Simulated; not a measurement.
# GaN (F-43m):V_N-Be_Ga, thermodynamic levels from a 54-atom cell, part 2 of 2

Wanted: the transition levels of a complex in GaN (F-43m), from a cell of 54 host atoms with 1 site emptied and Be put on another atom's site.

Place-levels on r2SCAN runs: charge-transition levels and formation energies with image-charge correction and potential alignment at the atomic sites; PAW set soft_1.

So far: The starting structure; What was run first.

**3. Levels against the band edges, r2SCAN**

A charged cell interacts with its images and the background, and its potential has another zero than the host's. place-levels removes the first by a point-charge model, screened by the static dielectric constant since the ions have relaxed around the charge, and the second by comparing potentials at atoms far from the defect.

The host is a run of the defect-free crystal in the same cutoffs, grids and k-points, so that basis and sampling errors cancel in part in the differences. The host is run in a cell of 2 atoms on a matching mesh. Its band edges are searched through the zone by a band path, so the gap is smaller than, or equal to, that on the mesh. Chemical potentials are energies per atom of N (N2 molecule), Ga (alpha-Ga (Cmce)) and Be (hcp), run with the same functional and cutoff.

The input, levels.point.yaml:

```yaml
host:
  run: host.point.run
states: [qm1_M1.point.run, q0.point.run, q0_M2.point.run, qp1_M1.point.run, qp2.point.run, qp2_M2.point.run, qp3_M1.point.run]
geometry_from:
  qm1_M1.point.run: qm1_M1.relax.run
  q0.point.run: q0.relax.run
  q0_M2.point.run: q0_M2.relax.run
  qp1_M1.point.run: qp1_M1.relax.run
  qp2.point.run: qp2.relax.run
  qp2_M2.point.run: qp2_M2.relax.run
  qp3_M1.point.run: qp3_M1.relax.run
  host.point.run: host.relax.run
chemical_potentials:
  "N":
    energy: -384.814403
    dataset: "<sha256 of the dataset>"
  Ga:
    energy: -3790.270342
    dataset: <sha256 of the dataset>
  Be:
    energy: -93.340556
    dataset: "<sha256 of the dataset>"
epsilon: 6.0
static_epsilon: 10.56
vertical:
  - { from: qm1_M1.point.run, to: qm1_M1.point_neutral.run }
  - { from: qp1_M1.point.run, to: qp1_M1.point_neutral.run }
  - { from: qp2.point.run, to: qp2.point_neutral.run }
  - { from: qp2_M2.point.run, to: qp2_M2.point_neutral.run }
  - { from: qp3_M1.point.run, to: qp3_M1.point_neutral.run }
```

The run is started by

```bash
$ dft place-levels levels.point.yaml -- --threads 8 --pin off --max-ram 15073MiB
```

The log of the run:

```text
[... repeated set-up lines and file paths are left out, and long positions are rounded to six places ...]
(+3/+2) 0.008 eV beneath the valence edge (-0.849 eV without the band-filling correction), in the valence band
(+2/+1) 0.274 eV above the valence edge, 1.894 eV under the conduction edge
(+1/0) 0.366 eV above the valence edge, 1.802 eV under the conduction edge
(0/-1) 2.423 eV above the valence edge (+3.037 eV without the band-filling correction), in the conduction band
formation energy of charge +3: +1.481 eV with the Fermi level at the valence edge
formation energy of charge +2: +1.472 eV with the Fermi level at the valence edge
formation energy of charge +1: +1.746 eV with the Fermi level at the valence edge
formation energy of charge 0: +2.113 eV with the Fermi level at the valence edge
formation energy of charge -1: +4.536 eV with the Fermi level at the valence edge
vertical -1 to 0: no energy, since no alignment is typed
  the change from vertical[0].from (qm1_M1.point.run) to vertical[0].to (qm1_M1.point_neutral.run): by its potential at epsilon 6 it stands at 0.432 0.369 0.467, with an rms radius of about 2.1 Å (0.9 0.4 1.8 Å across the planes of the cell's vectors); [...]
vertical +1 to 0: no energy, since no alignment is typed
  the change from vertical[1].from (qp1_M1.point.run) to vertical[1].to (qp1_M1.point_neutral.run): by its potential at epsilon 6 it stands at 0.425 0.364 0.427, with an rms radius of about 1.1 Å (0.8 0.2 0.8 Å across the planes of the cell's vectors); [...]
vertical +2 to 0: no energy, since no alignment is typed
  the change from vertical[2].from (qp2.point.run) to vertical[2].to (qp2.point_neutral.run): by its potential at epsilon 6 it stands at 0.424 0.367 0.423, with an rms radius of about 1.2 Å (0.8 0.3 0.8 Å across the planes of the cell's vectors); [...]
vertical +2 to 0: no energy, since no alignment is typed
  the change from vertical[3].from (qp2_M2.point.run) to vertical[3].to (qp2_M2.point_neutral.run): by its potential at epsilon 6 it stands at 0.425 0.382 0.426, with an rms radius of about 3.1 Å (1.8 1.8 1.8 Å across the planes of the cell's vectors); [...]
vertical +3 to 0: no energy, since no alignment is typed
  the change from vertical[4].from (qp3_M1.point.run) to vertical[4].to (qp3_M1.point_neutral.run): by its potential at epsilon 6 it stands at 0.424 0.378 0.423, with an rms radius of about 2.5 Å (1.5 1.4 1.5 Å across the planes of the cell's vectors); [...]
  edges by r2scan, gap 2.168 eV; the host is sampled to repeats of 19.08 Å
  the defect's cells are sampled to repeats of 19.08 Å, like sampling
  charge +3: -108706.4423 eV with its correction of +0.311 eV, at epsilon 10.56, aligned at sites: -0.5914 eV, mean over 16 atomic sites at or beyond 4.77 Å from the defect at [0.3750, 0.5417, 0.3750], with -0.000000 for the charge's moments and without [...]
  charge +2: -108697.8413 eV with its correction of +0.053 eV, at epsilon 10.56, aligned at sites: -0.4369 eV, mean over 16 atomic sites at or beyond 4.77 Å from the defect at [0.3750, 0.5417, 0.3750], with -0.000000 for the charge's moments and without [...]
  charge +1: -108688.1178 eV with its correction of -0.183 eV, at epsilon 10.56, aligned at sites: -0.4150 eV, mean over 16 atomic sites at or beyond 4.77 Å from the defect at [0.3750, 0.5417, 0.3750], with -0.000000 for the charge's moments and without [...]
  charge 0: +0.000 eV for its dipole among its images, +0.092 omitted
  charge -1: -108665.8150 eV with its correction of +0.582 eV, at epsilon 10.56, aligned at sites: -0.3507 eV, mean over 16 atomic sites at or beyond 4.77 Å from the defect at [0.3750, 0.5417, 0.3750], with +0.000000 for the charge's moments and without [...]
  charge +2: states[5] (qp2_M2.point.run) stands 0.876 eV higher, with a moment of 2.00 μB against 0.00
  charge 0: states[2] (q0_M2.point.run) stands 2.358 eV higher, with a moment of 2.00 μB against 0.00
  of states[6] (qp3_M1.point.run): it parts from the run at its places by a charge that spreads by about 1.5 Å along one vector (1.3 Å or more is wide), by its potential at epsilon 6, taken for that of held ions (one typed too small widens it), where the cell [...]
  of states[4] (qp2.point.run): its alignment with the host at atomic sites is doubtful: the mean over the far sites moves by -0.0834 eV from their farther parts to their nearer, more than 0.05 eV. [...]
  of states[3] (qp1_M1.point.run): its alignment with the host at atomic sites is doubtful: the mean over the far sites moves by -0.0516 eV from their farther parts to their nearer, more than 0.05 eV. [...]
  of states[1] (q0.point.run): the far atoms show a dipole or second moment of the defect's charge, for which the correction takes or leaves out 0.092 eV: further moments aren't read, and the relaxed atoms' own pattern can pass for one, so compare a larger [...]
  of states[0] (qm1_M1.point.run): it parts from the run at its places by a charge that spreads by about 1.8 Å along one vector (1.3 Å or more is wide), by its potential at epsilon 6, taken for that of held ions (one typed too small widens it), where the cell [...]
  of states[5] (qp2_M2.point.run): it parts from the run at its places by a charge that spreads by about 1.8 Å along one vector (1.3 Å or more is wide), by its potential at epsilon 6, taken for that of held ions (one typed too small widens it), where the cell [...]
  of states[2] (q0_M2.point.run): its displacements don't fall off away from the defect: farther atoms stand 0.024 Å off the host's places. [...]
  of vertical[0].from (qm1_M1.point.run): its displacements don't fall off away from the defect: farther atoms stand 0.029 Å off the host's places. [...]
  of vertical[0].to (qm1_M1.point_neutral.run): its displacements don't fall off away from the defect: farther atoms stand 0.029 Å off the host's places. [...]
  of vertical[1].from (qp1_M1.point.run): its displacements don't fall off away from the defect: farther atoms stand 0.015 Å off the host's places. [...]
  of vertical[1].to (qp1_M1.point_neutral.run): its displacements don't fall off away from the defect: farther atoms stand 0.015 Å off the host's places. [...]
  of vertical[2].from (qp2.point.run): its displacements don't fall off away from the defect: farther atoms stand 0.014 Å off the host's places. [...]
  of vertical[2].to (qp2.point_neutral.run): its displacements don't fall off away from the defect: farther atoms stand 0.014 Å off the host's places. [...]
  of vertical[3].from (qp2_M2.point.run): its displacements don't fall off away from the defect: farther atoms stand 0.015 Å off the host's places. [...]
  of vertical[3].to (qp2_M2.point_neutral.run): its displacements don't fall off away from the defect: farther atoms stand 0.015 Å off the host's places. [...]
  of vertical[4].from (qp3_M1.point.run): its displacements don't fall off away from the defect: farther atoms stand 0.014 Å off the host's places. [...]
  of vertical[4].to (qp3_M1.point_neutral.run): its displacements don't fall off away from the defect: farther atoms stand 0.014 Å off the host's places. [...]
```

Elapsed: 0.63 s, on 8 threads of Arm Neoverse V2, shared host.

Levels between the charges placed, in eV above the valence top:

```
        gap (eV)  (+3/+2)  (+2/+1)  (+1/0)  (0/−1)
r2SCAN      2.17    -0.01     0.27    0.37    2.42
```

Corrections by state:

```
charge  moment (μB)  image terms and alignment (eV)  band filling (eV)  ε used  over the lowest of its charge, as the program ranks them, band filling apart (eV)
    +3          1.0                           0.311             -0.840   10.56                                                                              0.000
    +2          0.0                           0.053                  -   10.56                                                                              0.000
    +1          1.0                          -0.183                  -   10.56                                                                              0.000
     0          0.0                           0.000                  -       -                                                                              0.000
    −1          1.0                           0.582             -0.614   10.56                                                                              0.000
    +2          2.0                          -0.197                  -   10.56                                                                              0.876
     0          2.0                           0.000                  -       -                                                                              2.358
```

The charged structures listed were also run neutral, and place-levels reads from each pair, by the potential or the spins, how wide the charge is by which they differ; that can be the carrier of either run.

```
charge  rms radius (Å)  spread where it is widest against the cell (Å)  wide from (Å)  reading
    +3             2.5                                            1.47           1.35     wide
    +2             1.2                                            0.81           1.35   narrow
    +1             1.1                                            0.78           1.35   narrow
    −1             2.1                                            1.83           1.35     wide
```

The neutral runs of these pairs need not share the spin of the lowest neutral state, and very wide values only mean spread over the cell.

From the program's caveats on the states, each cut to its opening words:

- charge +3 (1 μB): it parts from the run at its places by a charge that spreads by about 1.5 Å along one vector (1.3 Å or more is wide), by its potential at epsilon 6, taken for [...]
- charge +3 (1 μB): a band-filling correction moves a carrier to the host's band edge, which changes its energy by -0.840 eV
- charge +3 (1 μB): its alignment with the host at atomic sites is doubtful: the mean over the far sites moves by -0.0719 eV from their farther parts to their nearer, more than [...]
- charge +3 (1 μB): the far atoms show a dipole or second moment of the defect's charge, for which the correction takes or leaves out 0.527 eV: further moments aren't read, and [...]
- charge +3 (1 μB), +2: its displacements don't fall off away from the defect: farther atoms stand 0.014 Å off the host's places
- charge +3 (1 μB), +2 (2 μB): filled levels lie above empty ones at the fixed electron count
- charge +3 (1 μB), +1 (1 μB), −1 (1 μB), +2 (2 μB), 0 (2 μB): flagged: stability check not made
- charge +2: its alignment with the host at atomic sites is doubtful: the mean over the far sites moves by -0.0834 eV from their farther parts to their nearer, more than [...]
- charge +2: the far atoms show a dipole or second moment of the defect's charge, for which the correction takes or leaves out 0.949 eV: further moments aren't read, and [...]
- charge +1 (1 μB): its alignment with the host at atomic sites is doubtful: the mean over the far sites moves by -0.0516 eV from their farther parts to their nearer, more than [...]
- charge +1 (1 μB): the far atoms show a dipole or second moment of the defect's charge, for which the correction takes or leaves out 0.364 eV: further moments aren't read, and [...]
- charge +1 (1 μB), +2 (2 μB): its displacements don't fall off away from the defect: farther atoms stand 0.015 Å off the host's places
- charge 0: the far atoms show a dipole or second moment of the defect's charge, for which the correction takes or leaves out 0.092 eV: further moments aren't read, and [...]
- charge 0: its displacements don't fall off away from the defect: farther atoms stand 0.018 Å off the host's places

The host's formation energy from the elements is -0.646 eV per atom; it sets how far the chemical potentials can move.

Limit set by the element alone; other compounds of these elements are not counted. Chemical potentials from the elements' reference states: Ga 0.00 eV, N -1.29 eV, Be 0.00 eV. Formation energy by charge state (Ga-rich; gap 2.17 eV):

```
charge  at valence top (eV)  at conduction bottom (eV)  correction included (eV)
    +3                 0.19                       6.69                     -0.53
    +2                 0.18                       4.52                      0.05
    +1                 0.45                       2.62                     -0.18
     0                 0.82                       0.82                      0.00
    −1                 3.24                       1.08                     -0.03
```

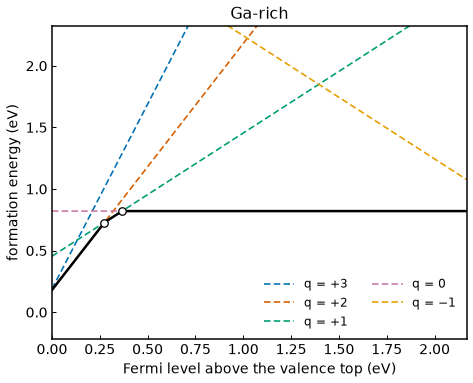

Formation energy against Fermi level; the thick line follows the lowest charge state and circles mark the transition levels.

Limit set by the element alone; other compounds of these elements are not counted. Chemical potentials from the elements' reference states: N 0.00 eV, Ga -1.29 eV, Be 0.00 eV. Formation energies (N-rich), with the Fermi level at the valence top and at the conduction bottom (gap 2.17 eV):

```
charge  at valence top (eV)  at conduction bottom (eV)  correction included (eV)
    +3                 0.19                       6.69                     -0.53
    +2                 0.18                       4.52                      0.05
    +1                 0.45                       2.62                     -0.18
     0                 0.82                       0.82                      0.00
    −1                 3.24                       1.08                     -0.03
```

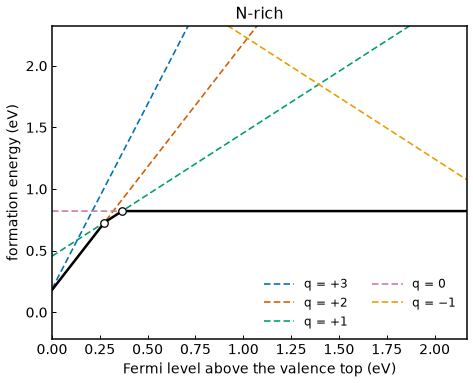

Formation energy against Fermi level; the thick line follows the lowest charge state and circles mark the transition levels.

Charge transition levels, in eV, zero at the valence-band top of the host:

```
           conduction bottom  valence top
V_N-Be_Ga               2.17         0.00
```

```
             level  energy (eV)
V_N-Be_Ga  (+3/+2)        -0.01
V_N-Be_Ga  (+2/+1)         0.27
V_N-Be_Ga   (+1/0)         0.37
V_N-Be_Ga   (0/−1)         2.42
```

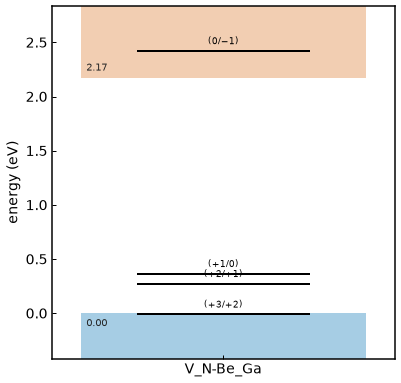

Charge transition levels. Shaded: valence and conduction bands.

**4. What a wrong or other choice does**

In this try the input is made faulty on purpose, to show what that does.

Another version of the file is tried.

levels.try0.yaml, as its differences from levels.point.yaml of step 3:

```diff
@@ -13,11 +13,5 @@
 chemical_potentials:
-  "N":
-    energy: -384.814403
-    dataset: "<sha256 of the dataset>"
-  Ga:
-    energy: -3790.270342
-    dataset: <sha256 of the dataset>
-  Be:
-    energy: -93.340556
-    dataset: "<sha256 of the dataset>"
+  "N": -384.814403
+  Ga: -3790.270342
+  Be: -93.340556
 epsilon: 6.0
```

The run is started by

```bash
$ dft place-levels levels.try0.yaml -- --threads 8 --pin off --max-ram 15073MiB
```

The log of the run:

```text
Error: YAML parse error: error: line 14 column 3: chemical_potentials.Be: expected a mapping of `energy` and `dataset` (the content sha256 that the runs behind the energy print of the element's pseudopotential file), got a number
  --> <input>:14:3
   |
12 |   host.point.run: host.relax.run
13 | chemical_potentials:
14 |   "N": -384.814403
   |   ^ chemical_potentials.Be: expected a mapping of `energy` and `dataset` (the content sha256 that the runs behind the energy print of the element's pseudopotential file), got a number
15 |   Ga: -3790.270342
16 |   Be: -93.340556
   |
```

The job ended after 0.01 s (8 threads).

The change: chemical potentials as bare numbers.

No levels were formed: the file was rejected.

**5. What a wrong or other choice does**

The levels are placed again with one choice changed, to see how much they rest on it.

levels.try1.yaml is levels.point.yaml with these lines changed:

```diff
-epsilon: 6.0
-static_epsilon: 10.56
+epsilon: 1.0001
+static_epsilon: 1.0001
```

The run is started by

```bash
$ dft place-levels levels.try1.yaml -- --threads 8 --pin off --max-ram 15073MiB
```

The log of the run:

```text
[...]
(+1/0) 0.721 eV beneath the valence edge (-1.068 eV without the band-filling correction), in the valence band; not on the lower envelope
[...]
formation energy of charge +3: +4.015 eV with the Fermi level at the valence edge
formation energy of charge +2: +3.961 eV with the Fermi level at the valence edge
formation energy of charge +1: +2.833 eV with the Fermi level at the valence edge
formation energy of charge 0: +2.113 eV with the Fermi level at the valence edge
formation energy of charge -1: +4.536 eV with the Fermi level at the valence edge
vertical -1 to 0: no energy, since no alignment is typed
vertical +1 to 0: no energy, since no alignment is typed
vertical +2 to 0: no energy, since no alignment is typed
vertical +2 to 0: no energy, since no alignment is typed
vertical +3 to 0: no energy, since no alignment is typed
  edges by r2scan, gap 2.168 eV; the host is sampled to repeats of 19.08 Å
[... the lines on each state left out ...]
```

The job ended after 0.6 s (8 threads of Arm Neoverse V2, shared host).

The change: no screening of the image charge.

Levels in eV above the valence top; the changed ones are not the defect's:

```
           gap (eV)  (+3/+2)  (+2/+1)  (+1/0)  (0/−1)
  changed      2.17    -0.05    -1.13   -0.72    2.42
as set up      2.17    -0.01     0.27    0.37    2.42
```

The largest shift is 1.40 eV, band-filling terms included.

**6. Outcome**

```yaml
gap_of_the_host: 2.17 eV (r2SCAN)
level_plus_3_plus_2: 0.01 eV below the valence top (-0.85 eV above the valence top without the band-filling term)
level_plus_2_plus_1: 0.27 eV above the valence top
level_plus_1_over_0: 0.37 eV above the valence top
level_0_minus_1: 2.42 eV above the valence top, past the conduction bottom (3.04 eV above the valence top without the band-filling term)
lowest_of_the_charges_placed_just_above_the_valence_top_0p02_ev: +2
lowest_of_the_charges_placed_just_below_the_conduction_bottom_0p02_ev: 0
lowest_formation_energy_at_mid_gap_of_the_charges_run_ga_rich: 0.82 eV
lowest_formation_energy_at_mid_gap_of_the_charges_run_n_rich: 0.82 eV
```

Of the charges placed (−1, 0, +1, +2 and +3), the lowest changes at 0.27 eV (+2/+1) and 0.37 eV (+1/0) above the valence top, in a gap of 2.17 eV. States placed: +3 at 1 μB; +2 at 0 μB and 2 μB; +1 at 1 μB; 0 at 0 μB and 2 μB; −1 at 1 μB. Other spin states or structures, where not listed, weren't placed. The program finds carriers beyond a band edge of the host and adds a band-filling term at charge −1 (-0.61 eV) and +3 (-0.84 eV); steps to such a charge show no bound level, and a defect level inside a band would be read the same way. Be is taken at its element; compounds, which aren't counted here, bound the chemical potentials and would shift these formation energies. The program doubts the alignment of potentials for at least one state, a sign that the cell is small. What this leaves open: r2SCAN makes the gap too small and tends to spread out bound carriers; where a gas molecule sets a chemical potential or the host's formation energy, its binding is uncorrected.

[Logs are printed without paths, hosts, clocks, repeated set-up lines and the standing remarks that a program may print on its own settings, such as how far it seeks lower states.]

[Hosts, paths, dates, database ids (printed as entryN), source tags and the programs' standing remarks are cut or masked in the printed files.]

[Where a table of states has a column of steps, it counts the stored structures, which are thinned; the runs took as many ionic steps or more.]

[A defect's name tells the site on which it was built; relaxed atoms can leave that site.]

[For some hosts the program warned that the k-mesh of the response run may be too coarse for force constants and the static dielectric constant; such warnings are not shown here.]
